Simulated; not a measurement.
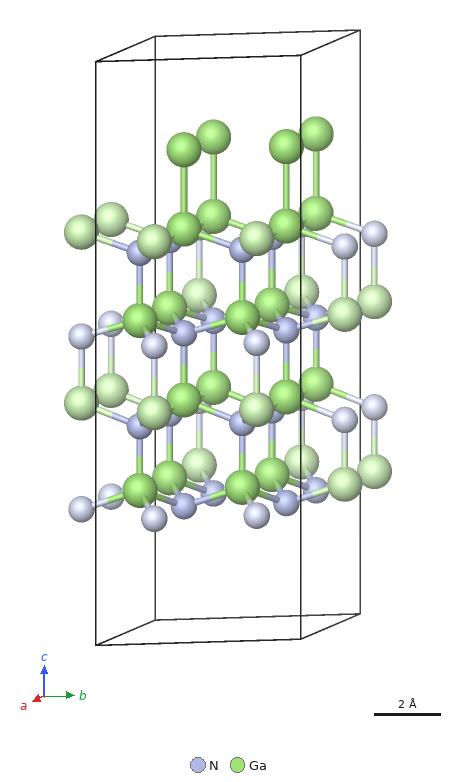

*The structure as given in the input (ball-and-stick view of the 2 × 2 repeat of the cell, with the vacuum cut short, seen slightly off an axis; neighbours outside the cell are drawn fainter). An atom can appear more than once, as a periodic image.*

Near neighbours in the periodic cell (some may lie outside the picture): N has 3 Ga at 1.97 Å; Ga has 4 N at 1.94 to 2.09 Å; N has 4 Ga at 1.94 to 2.09 Å; Ga has 1 Ga at 2.44 Å and 3 N at 1.94 Å; Ga has 1 Ga at 2.44 Å.

Ga5N4: geometry relaxation (part 1 of 3)

- system: Ga5N4 (slab, 9 atoms in the cell)
- method: DFT PBE, scalar-relativistic, plane waves, PAW, spin-polarised

The structure derives from an entry of the Crystallography Open Database. The input holds or restrains some coordinates. Forces given for the steps count only the free coordinates. Figures and captions count atoms from 1; the log counts them from 0 in places.

## What the program printed
```
Engine: dft, x86_64-unknown-linux-gnu
Pseudopotentials: kind: paw
Pseudopotential: N, paw, valence charge 5, recommended cutoff 420 eV (normal), N.paw
Pseudopotential: Ga, paw, valence charge 13, recommended cutoff 420 eV (normal), Ga.paw
Functional definition: PBE
  parameter kappa = 0.804
  parameter beta = 0.06672455060314922
  exchange = pbe_x(kappa = kappa, mu = beta*pi^2/3)
  correlation = pbe_c(beta = beta)
Crystal: 9 atoms, lattice volume = 246.787 Å³
Basis set: ecut = 420 eV, 4915 PW (Γ), exchange–correlation on 48×48×384 points (8 copies of the dense FFT grid, shifted against one another)
Bands: 52, of which v1, the nominal top of the filled ones, is band 43 counted from 1 (42 counted from 0)
Symmetry: 6 space group operations
k-points: 12 of 81 (time reversal used)
Non-local potential: N, projectors of the file, l = 0: 2, l = 1: 2, l = 2: 1
Non-local potential: Ga, projectors of the file, l = 0: 2, l = 1: 2, l = 2: 3, l = 3: 1
PAW form: soft (Blöchl's): semilocal exchange-correlation on the pseudo side does not see the compensation charge
PAW one-centre angular grid: N, 110 points (default); XC on 64 Gauss nodes
PAW one-centre angular grid: Ga, 590 points (default); XC on 64 Gauss nodes
Initial density: superposition of atomic densities (neutral atoms: chi_scale 0, normalization atom)
Starting moments: Σ|m| = 1 μB on 1 of 9 sites
Initial wavefunctions: pseudopotential atomic-orbital guess
Functional: x = pbe(κ = 0.804, μ = 0.2195149727645171), c = pbe(β = 0.06672455060314922)
SCF iter   1: F=—  HF=-20460.968138 eV  |F-HF|=—  |Δ(HF+E_count)|=         —  Δρ=5.98e-2 (↑5.98e-2 ↓5.90e-2)  dr2=6.33e1  dr2_m=2.00e0  M=0.134 μB ∫|m|=0.138 μB  β_m=0.30  ethr=3.10e-3  p=0.000 e·Å  D=1.11e-6 V/Å  ΔV_dip=-0.00 eV  dr2_dipole=2.57e1  V_vac-E_F(+/−)=6.49/6.49 eV  ⟨swp⟩=6.7  Hψ=5266  notcnv=0  defer=7
efield: sawtooth ramp at fractional position 0.9583 (placed from the atoms, in the widest stretch of the axis that holds none; the zero of the levels goes with the place), width 0.1000; the density the first Hamiltonian is built on has a dipole p = 0.000 e·Å; the dipole correction subtracts the counter field D = 1.11e-6 V/Å, which shifts the + side's vacuum level by -0.00 eV against the − side's; the planar-averaged density in the ramp window peaks in size at 8.3e-6 e/Å³
preconditioner: auto → Resta (q_TF=auto, 2.284 Å⁻¹)  ε∞=3.0  [insulator: Δε(μ)=0.113 eV  Ē_g=15.312 eV  σ=0.050 eV  W_gap=0.70  n_scr=38 (ndim 8)  ℏωp=21.8 eV  f_vac=0.486  D(μ)=2.21/eV (n_scr^D=10)  ε∞_Penn≈3.0  vacuum switching on, ρ_ref=1.7e-2 e/Å³]
spin=Collinear: Resta preconditioning applied to the charge; magnetization (m = ρ↑ − ρ↓) channel mixes plain (no charge-response kernel on spin).
SCF iter   2: F=—  HF=-20496.178986 eV  |F-HF|=—  |Δ(HF+E_count)|=    3.52e1  Δρ=7.86e-2 (↑7.64e-2 ↓7.86e-2)  dr2=2.41e3  dr2_m=9.85e-1  M=0.348 μB ∫|m|=0.349 μB  β_m=0.30  ethr=3.10e-3  p=0.864 e·Å  D=6.34e-1 V/Å  ΔV_dip=-17.44 eV  dr2_dipole=2.11e3  V_vac-E_F(+/−)=-2.50/14.94 eV  ⟨swp⟩=13.2  Hψ=6161  notcnv=0  defer=101  κ⁻¹=1.0e0(r=1)
preconditioner: auto → LDOS  [metal: Δε(μ)=0.024 eV  Ē_g=14.640 eV  σ=0.050 eV  W_gap=0.27  n_scr=38 (ndim 8)  ℏωp=21.8 eV  f_vac=0.487  D(μ)=9.31/eV (n_scr^D=88)]
spin=Collinear: LDOS preconditioning applied to the charge; magnetization (m = ρ↑ − ρ↓) channel mixes plain (no charge-response kernel on spin).
SCF iter   3: F=—  HF=-20454.433869 eV  |F-HF|=—  |Δ(HF+E_count)|=    4.17e1  Δρ=3.37e-2 (↑3.37e-2 ↓3.34e-2)  dr2=3.52e1  dr2_m=4.89e-1  M=0.208 μB ∫|m|=0.211 μB  β_m=0.30  ethr=3.10e-3  p=0.077 e·Å  D=5.63e-2 V/Å  ΔV_dip=-1.55 eV  dr2_dipole=1.89e1  V_vac-E_F(+/−)=6.21/7.75 eV  ⟨swp⟩=6.9  Hψ=4496  notcnv=0  defer=93  κ⁻¹=3.2e-4(r=2)
SCF iter   4: F=—  HF=-20451.825178 eV  |F-HF|=—  |Δ(HF+E_count)|=    2.61e0  Δρ=2.06e-2 (↑1.96e-2 ↓2.06e-2)  dr2=1.32e1  dr2_m=2.51e-1  M=0.010 μB ∫|m|=0.024 μB  β_m=0.30  ethr=3.10e-3  p=0.085 e·Å  D=6.24e-2 V/Å  ΔV_dip=-1.72 eV  dr2_dipole=6.42e0  V_vac-E_F(+/−)=6.29/8.02 eV  ⟨swp⟩=5.0  Hψ=2802  notcnv=0  defer=101  κ⁻¹=1.3e-4(r=3)
SCF iter   5: F=—  HF=-20451.649605 eV  |F-HF|=—  |Δ(HF+E_count)|=   1.76e-1  Δρ=1.73e-2 (↑1.67e-2 ↓1.73e-2)  dr2=1.24e1  dr2_m=1.25e-1  M=0.009 μB ∫|m|=0.019 μB  β_m=0.30  ethr=3.10e-3  p=0.144 e·Å  D=1.06e-1 V/Å  ΔV_dip=-2.90 eV  dr2_dipole=7.66e0  V_vac-E_F(+/−)=4.98/7.88 eV  ⟨swp⟩=4.1  Hψ=2030  notcnv=0  defer=94  κ⁻¹=6.8e-5(r=4)
SCF iter   6: F=—  HF=-20451.448075 eV  |F-HF|=—  |Δ(HF+E_count)|=   2.02e-1  Δρ=1.13e-2 (↑1.09e-2 ↓1.13e-2)  dr2=1.72e0  dr2_m=6.10e-2  M=0.079 μB ∫|m|=0.080 μB  β_m=0.30  ethr=3.10e-3  p=0.169 e·Å  D=1.24e-1 V/Å  ΔV_dip=-3.40 eV  dr2_dipole=5.56e-1  V_vac-E_F(+/−)=4.48/7.88 eV  ⟨swp⟩=3.1  Hψ=1337  notcnv=0  defer=94  κ⁻¹=2.6e-5(r=5)
SCF iter   7: F=—  HF=-20451.589458 eV  |F-HF|=—  |Δ(HF+E_count)|=   1.41e-1  Δρ=1.17e-2 (↑1.16e-2 ↓1.17e-2)  dr2=2.04e1  dr2_m=3.01e-2  M=0.096 μB ∫|m|=0.097 μB  β_m=0.30  ethr=2.02e-3  p=0.148 e·Å  D=1.08e-1 V/Å  ΔV_dip=-2.98 eV  dr2_dipole=1.34e1  V_vac-E_F(+/−)=4.54/7.52 eV  ⟨swp⟩=3.7  Hψ=1726  notcnv=0  defer=87  κ⁻¹=2.5e-6(r=6)
SCF iter   8: F=—  HF=-20451.340088 eV  |F-HF|=—  |Δ(HF+E_count)|=   2.49e-1  Δρ=6.52e-3 (↑6.52e-3 ↓5.78e-3)  dr2=4.29e0  dr2_m=1.57e-2  M=0.067 μB ∫|m|=0.068 μB  β_m=0.30  ethr=2.02e-3  p=0.126 e·Å  D=9.27e-2 V/Å  ΔV_dip=-2.55 eV  dr2_dipole=2.95e0  V_vac-E_F(+/−)=5.12/7.67 eV  ⟨swp⟩=2.9  Hψ=1464  notcnv=0  defer=91  κ⁻¹=2.5e-6(r=7)
SCF iter   9: F=—  HF=-20451.312299 eV  |F-HF|=—  |Δ(HF+E_count)|=   2.78e-2  Δρ=4.86e-3 (↑4.86e-3 ↓3.55e-3)  dr2=1.73e0  dr2_m=9.66e-3  M=0.098 μB ∫|m|=0.098 μB  β_m=1.20  ethr=2.02e-3  p=0.127 e·Å  D=9.34e-2 V/Å  ΔV_dip=-2.57 eV  dr2_dipole=1.19e0  V_vac-E_F(+/−)=5.11/7.68 eV  ⟨swp⟩=1.5  Hψ=1252  notcnv=0  defer=87
Mixer restart at iter 9: flushing history
spin-set hold released at iteration 9 (site moments contracting): the magnetisation degrees of freedom join the quasi-Newton model from the next iteration; the mixer history was flushed
SCF iter  10: F=—  HF=-20451.314414 eV  |F-HF|=—  |Δ(HF+E_count)|=   2.12e-3  Δρ=5.38e-3 (↑5.33e-3 ↓5.38e-3)  dr2=2.88e-2  dr2_m=5.93e-2  M=0.425 μB ∫|m|=0.427 μB  β_m=0.65  ethr=2.02e-3  p=0.133 e·Å  D=9.74e-2 V/Å  ΔV_dip=-2.68 eV  dr2_dipole=5.40e-3  V_vac-E_F(+/−)=4.96/7.64 eV  ⟨swp⟩=1.3  Hψ=1185  notcnv=0  defer=87
density mixer auto → msr1: a metal under ldos (density of states about μ 0.83 of a free-electron gas's, 38 screened modes)
SCF iter  11: F=—  HF=-20451.394764 eV  |F-HF|=—  |Δ(HF+E_count)|=   8.04e-2  Δρ=1.06e-2 (↑3.36e-3 ↓1.06e-2)  dr2=2.41e0  dr2_m=1.01e-1  M=0.705 μB ∫|m|=0.710 μB  β_m=0.65  ethr=3.39e-5  p=0.138 e·Å  D=1.01e-1 V/Å  ΔV_dip=-2.78 eV  dr2_dipole=1.72e0  V_vac-E_F(+/−)=4.68/7.46 eV  ⟨swp⟩=3.4  Hψ=2105  notcnv=0  defer=88
SCF iter  12: F=—  HF=-20451.410970 eV  |F-HF|=—  |Δ(HF+E_count)|=   1.62e-2  Δρ=9.78e-3 (↑2.97e-3 ↓9.78e-3)  dr2=1.95e0  dr2_m=8.44e-2  M=0.792 μB ∫|m|=0.798 μB  β_m=0.10  ethr=3.39e-5  p=0.133 e·Å  D=9.72e-2 V/Å  ΔV_dip=-2.67 eV  dr2_dipole=1.40e0  V_vac-E_F(+/−)=4.63/7.31 eV  ⟨swp⟩=2.3  Hψ=1937  notcnv=0  defer=87
SCF iter  13: F=—  HF=-20451.410709 eV  |F-HF|=—  |Δ(HF+E_count)|=   2.61e-4  Δρ=3.80e-3 (↑2.16e-3 ↓3.80e-3)  dr2=2.69e-1  dr2_m=1.23e-2  M=0.695 μB ∫|m|=0.741 μB  β_m=0.47  ethr=3.39e-5  p=0.111 e·Å  D=8.13e-2 V/Å  ΔV_dip=-2.24 eV  dr2_dipole=1.74e-1  V_vac-E_F(+/−)=4.73/6.97 eV  ⟨swp⟩=4.0  Hψ=2119  notcnv=0  defer=89
SCF iter  14: F=—  HF=-20451.406531 eV  |F-HF|=—  |Δ(HF+E_count)|=   4.18e-3  Δρ=1.89e-3 (↑1.61e-3 ↓1.89e-3)  dr2=1.25e-2  dr2_m=5.62e-3  M=0.622 μB ∫|m|=0.669 μB  β_m=0.69  ethr=3.39e-5  p=0.111 e·Å  D=8.16e-2 V/Å  ΔV_dip=-2.24 eV  dr2_dipole=7.09e-4  V_vac-E_F(+/−)=4.76/7.01 eV  ⟨swp⟩=2.1  Hψ=1788  notcnv=0  defer=87
SCF iter  15: F=—  HF=-20451.415810 eV  |F-HF|=—  |Δ(HF+E_count)|=   9.28e-3  Δρ=1.21e-3 (↑1.20e-3 ↓1.21e-3)  dr2=1.17e-1  dr2_m=8.14e-4  M=0.686 μB ∫|m|=0.748 μB  β_m=0.79  ethr=1.47e-5  p=0.105 e·Å  D=7.67e-2 V/Å  ΔV_dip=-2.11 eV  dr2_dipole=8.53e-2  V_vac-E_F(+/−)=4.68/6.79 eV  ⟨swp⟩=4.1  Hψ=2314  notcnv=0  defer=85  recentre
SCF iter  16: F=—  HF=-20451.416593 eV  |F-HF|=—  |Δ(HF+E_count)|=   7.83e-4  Δρ=5.17e-4 (↑4.13e-4 ↓5.17e-4)  dr2=3.10e-3  dr2_m=1.87e-4  M=0.656 μB ∫|m|=0.700 μB  β_m=0.89  ethr=1.47e-5  p=0.104 e·Å  D=7.66e-2 V/Å  ΔV_dip=-2.11 eV  dr2_dipole=3.00e-7  V_vac-E_F(+/−)=4.72/6.83 eV  ⟨swp⟩=1.8  Hψ=1410  notcnv=0  defer=84
SCF iter  17: F=—  HF=-20451.416933 eV  |F-HF|=—  |Δ(HF+E_count)|=   3.40e-4  Δρ=8.49e-4 (↑4.10e-4 ↓8.49e-4)  dr2=9.61e-3  dr2_m=6.56e-4  M=0.725 μB ∫|m|=0.762 μB  β_m=0.82  ethr=3.65e-6  p=0.105 e·Å  D=7.68e-2 V/Å  ΔV_dip=-2.11 eV  dr2_dipole=7.22e-3  V_vac-E_F(+/−)=4.72/6.83 eV  ⟨swp⟩=2.0  Hψ=2149  notcnv=0  defer=84  recentre
SCF iter  18: F=—  HF=-20451.417430 eV  |F-HF|=—  |Δ(HF+E_count)|=   4.96e-4  Δρ=3.50e-4 (↑3.50e-4 ↓3.32e-4)  dr2=4.39e-4  dr2_m=1.93e-4  M=0.742 μB ∫|m|=0.785 μB  β_m=0.77  ethr=3.65e-6  p=0.102 e·Å  D=7.47e-2 V/Å  ΔV_dip=-2.06 eV  dr2_dipole=1.58e-6  V_vac-E_F(+/−)=4.72/6.78 eV  ⟨swp⟩=2.0  Hψ=2164  notcnv=0  defer=84
SCF iter  19: F=—  HF=-20451.418573 eV  |F-HF|=—  |Δ(HF+E_count)|=   1.14e-3  Δρ=6.00e-4 (↑1.34e-4 ↓6.00e-4)  dr2=1.17e-2  dr2_m=2.45e-4  M=0.791 μB ∫|m|=0.836 μB  β_m=0.71  ethr=5.16e-7  p=0.101 e·Å  D=7.38e-2 V/Å  ΔV_dip=-2.03 eV  dr2_dipole=8.40e-3  V_vac-E_F(+/−)=4.72/6.75 eV  ⟨swp⟩=3.0  Hψ=2384  notcnv=0  defer=84  recentre
SCF iter  20: F=—  HF=-20451.418516 eV  |F-HF|=—  |Δ(HF+E_count)|=   5.73e-5  Δρ=4.81e-4 (↑2.63e-4 ↓4.81e-4)  dr2=1.49e-2  dr2_m=1.42e-4  M=0.802 μB ∫|m|=0.851 μB  β_m=0.68  ethr=5.16e-7  p=0.102 e·Å  D=7.49e-2 V/Å  ΔV_dip=-2.06 eV  dr2_dipole=1.05e-2  V_vac-E_F(+/−)=4.71/6.76 eV  ⟨swp⟩=2.4  Hψ=2205  notcnv=0  defer=84
SCF iter  21: F=—  HF=-20451.418526 eV  |F-HF|=—  |Δ(HF+E_count)|=   1.07e-5  Δρ=1.18e-4 (↑8.93e-5 ↓1.18e-4)  dr2=8.51e-5  dr2_m=1.79e-5  M=0.800 μB ∫|m|=0.844 μB  β_m=0.71  ethr=5.16e-7  p=0.102 e·Å  D=7.51e-2 V/Å  ΔV_dip=-2.07 eV  dr2_dipole=3.81e-5  V_vac-E_F(+/−)=4.71/6.77 eV  ⟨swp⟩=2.0  Hψ=2178  notcnv=0  defer=84
SCF iter  22: F=—  HF=-20451.418562 eV  |F-HF|=—  |Δ(HF+E_count)|=   3.61e-5  Δρ=7.60e-5 (↑5.51e-5 ↓7.60e-5)  dr2=1.20e-4  dr2_m=5.92e-6  M=0.800 μB ∫|m|=0.846 μB  β_m=0.86  ethr=1.00e-7  p=0.103 e·Å  D=7.54e-2 V/Å  ΔV_dip=-2.07 eV  dr2_dipole=7.23e-5  V_vac-E_F(+/−)=4.71/6.78 eV  ⟨swp⟩=2.0  Hψ=1756  notcnv=0  defer=84
SCF iter  23: F=—  HF=-20451.418573 eV  |F-HF|=—  |Δ(HF+E_count)|=   1.01e-5  Δρ=9.96e-5 (↑5.51e-5 ↓9.96e-5)  dr2=4.92e-4  dr2_m=7.65e-6  M=0.802 μB ∫|m|=0.849 μB  β_m=0.71  ethr=1.00e-7  p=0.103 e·Å  D=7.55e-2 V/Å  ΔV_dip=-2.08 eV  dr2_dipole=3.44e-4  V_vac-E_F(+/−)=4.70/6.78 eV  ⟨swp⟩=2.0  Hψ=2122  notcnv=0  defer=84  recentre
SCF iter  24: F=—  HF=-20451.418575 eV  |F-HF|=—  |Δ(HF+E_count)|=   2.73e-6  Δρ=4.10e-5 (↑3.14e-5 ↓4.10e-5)  dr2=6.95e-5  dr2_m=2.12e-6  M=0.802 μB ∫|m|=0.849 μB  β_m=0.77  ethr=1.00e-7  p=0.103 e·Å  D=7.55e-2 V/Å  ΔV_dip=-2.08 eV  dr2_dipole=4.93e-5  V_vac-E_F(+/−)=4.70/6.78 eV  ⟨swp⟩=1.5  Hψ=1595  notcnv=0  defer=84
SCF iter  25: F=—  HF=-20451.418579 eV  |F-HF|=—  |Δ(HF+E_count)|=   3.91e-6  Δρ=2.17e-5 (↑1.74e-5 ↓2.17e-5)  dr2=1.38e-5  dr2_m=2.22e-7  M=0.801 μB ∫|m|=0.848 μB  β_m=0.60  ethr=2.65e-8  p=0.103 e·Å  D=7.56e-2 V/Å  ΔV_dip=-2.08 eV  dr2_dipole=8.42e-6  V_vac-E_F(+/−)=4.70/6.78 eV  ⟨swp⟩=24.7  Hψ=13923  notcnv=0
SCF iter  26: F=-20451.418572 eV  HF=-20451.418579 eV  |F-HF|=7.32e-6  |Δ(HF+E_count)|=  2.98e-10  Δρ=1.20e-5 (↑1.10e-5 ↓1.20e-5)  dr2=5.00e-6  dr2_m=9.96e-8  M=0.801 μB ∫|m|=0.848 μB  ethr=1.62e-8  p=0.103 e·Å  D=7.56e-2 V/Å  ΔV_dip=-2.08 eV  dr2_dipole=3.04e-6  V_vac-E_F(+/−)=4.70/6.78 eV  ⟨swp⟩=12.5  Hψ=10347  notcnv=0
SCF 1 converged in 26 iterations: F = -20451.418572 eV  dr2 = 5.00e-6
  greatest PAW one-centre occupation: 0.996 electrons in one spin orbital (limit 2), on the Ga atom at site 1 (counted from 0), in its partial waves of l = 2
relax step   1: F+E_penalty+E_count = -20451.41857189 eV  Δ(F+E_penalty+E_count) = +0.000e0 eV  max|allowed force component| = 1.133e0 eV/Å  Δτ_max = 0.0000 Å  (26 SCF iters, dr2 threshold 2.25e-5 eV, accepted)
Initial density: handed on by an earlier stage of this run
Starting moments: Σ|m| = 1 μB on 1 of 9 sites; this step starts from the density that it was given
Initial wavefunctions: those handed on with the density
iter 1 solved again at ethr=1.13e-4 eV; its pass at ethr=3.10e-3 eV (dr2=9.61e-2 eV) is discarded
```

Run time: a run of the PBE relaxation behind this (9 atoms in its input) took 62 s on 2 threads of Intel Xeon 6975P-C (Granite Rapids), with a peak memory of 0.73 GiB. The command was `dft run input.yaml --threads 2 --pin off --max-ram 5120MiB --backend cpu --events-out ev --progress --plain --runs-dir out`. The host was shared, and the program was a development build.
